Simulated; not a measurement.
# LiHf4S8: the cost of one run

Program: an electronic-structure code. Level of theory: DFT PBE+D3(BJ), scalar-relativistic, plane waves, PAW. These are calculated values, not measurements.

2 further runs of the same task are left out: 2 set aside as unsound or not needed.

## Step 1: The system as given

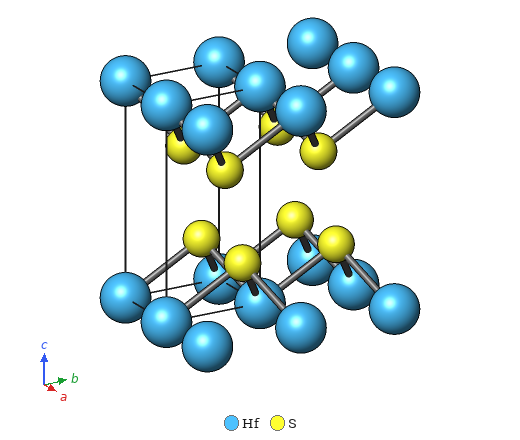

Start, viewed slightly off an axis; hafnium blue, sulfur yellow. 2×2×1 cells are drawn. Atoms on the faces are drawn again on the opposite ones.

Coordinates:

```cif
data_structure
_symmetry_space_group_name_H-M 'P-3m1'
_symmetry_Int_Tables_number 164
_cell_length_a 3.6059
_cell_length_b 3.6059
_cell_length_c 5.7704
_cell_angle_alpha 90.000
_cell_angle_beta 90.000
_cell_angle_gamma 120.000
_cell_volume 64.98
loop_
_atom_site_label
_atom_site_type_symbol
_atom_site_symmetry_multiplicity
_atom_site_Wyckoff_symbol
_atom_site_fract_x
_atom_site_fract_y
_atom_site_fract_z
_atom_site_occupancy
Hf1 Hf 1 a 0.00000 0.00000 0.00000 1
S1 S 2 d 0.66667 0.33333 0.74761 1
```

It goes back to an entry of the Materials Project.

It is the result of an earlier relaxation at this level (volume 21.66 Å³/atom; gap on the mesh: 0.85 eV).

## Step 2: Relaxing the first end

The supercell's rows are 0 1 -1; 0 1 1; 2 0 0 in vectors of the relaxed cell. Atom 13 is the Li that will move.

input.yaml

```yaml
crystal:
  lattice:
    - [-1.8029314162, 3.1227688154, -5.7703876601]
    - [-1.8029314162, 3.1227688154, 5.7703876601]
    - [7.2117256647, 0.0, 0.0]
  atoms:
    - { symbol: Hf, position: [0.0, 0.0, 0.0] }
    - { symbol: Hf, position: [0.5, 0.5, 0.0] }
    - { symbol: Hf, position: [0.0, 0.0, 0.5] }
    - { symbol: Hf, position: [0.5, 0.5, 0.5] }
    - { symbol: S, position: [0.7928636757, 0.5404696576, 0.3333333333] }
    - { symbol: S, position: [0.2928636757, 0.0404696576, 0.3333333333] }
    - { symbol: S, position: [0.7928636757, 0.5404696576, 0.8333333333] }
    - { symbol: S, position: [0.2928636757, 0.0404696576, 0.8333333333] }
    - { symbol: S, position: [0.2071363243, 0.4595303424, 0.1666666667] }
    - { symbol: S, position: [0.7071363243, 0.9595303424, 0.1666666667] }
    - { symbol: S, position: [0.2071363243, 0.4595303424, 0.6666666667] }
    - { symbol: S, position: [0.7071363243, 0.9595303424, 0.6666666667] }
    - { symbol: Li, position: [0.7533022981, 0.2364838763, -0.0028601802], spin: 1.0 }
basis:
  ecutwfc: 420
  xc_grid: 2
kpoints:
  mp_grid: { grid: [3, 3, 3], shift: [0.0, 0.0, 0.0] }
hamiltonian:
  xc: pbe
  dispersion: d3bj
scf:
  occupations: { method: gaussian, width: 0.02 }
output:
  forces: true
  stress: false
  eigenvalues: true
  populations: true
  write_density: true
  write_potential: true
  elf: true
  volumetric_format: npy
magnetization:
  spin_polarized: true
relax:
  adjacent_minimum: "off"
  f_tol: 0.02
  max_steps: 60
```

Command:

```sh
> dft run input.yaml --threads 4 --pin off --max-ram 10240MiB --backend cpu --events-out ev --progress --plain --runs-dir out
```

Q: Estimate wall time and peak memory on 4 threads of Arm Neoverse V1, shared host.

About 4.6 min, with a peak of 1.2 GiB.
